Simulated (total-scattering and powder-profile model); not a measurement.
# Cs₂MnS₂: one structure, two pair distribution functions

Cs₂MnS₂, monoclinic, space group C2/c (No. 15), with a = 15.374 Å, b = 7.372 Å, c = 6.513 Å and β = 115.0° (computed by DFT). Both functions were computed from this structure, cut at Q = 22 Å⁻¹.

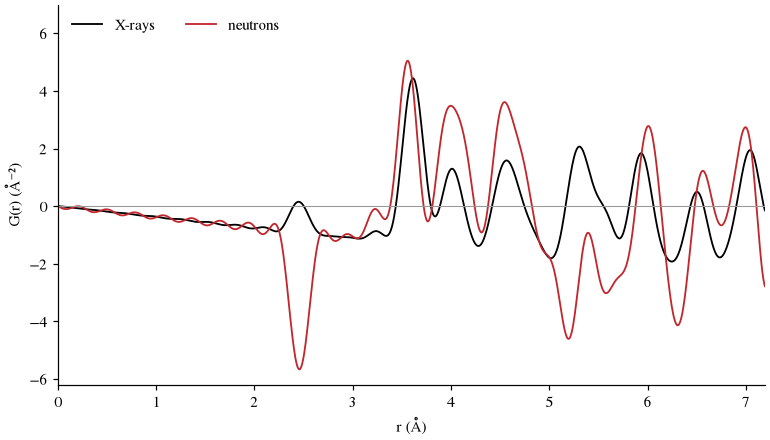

Every pair of atoms contributes at the same distance to both curves, but not with the same weight, since it counts by the product of what both atoms scatter. Cs–Mn pairs, nearest at 3.64 Å, have a weight of 1.23 with X-rays and −3.08 with neutrons (1 would be a pair of average scatterers). With a negative weight such pairs lower the curve where they lie. X-rays weigh atoms by their electrons (Cs 55, Mn 25 and S 16), neutrons by nuclear scattering lengths (Cs 5.4 fm, Mn −3.7 fm and S 2.8 fm). The run says nothing on whether this crystal structure is the stable one.
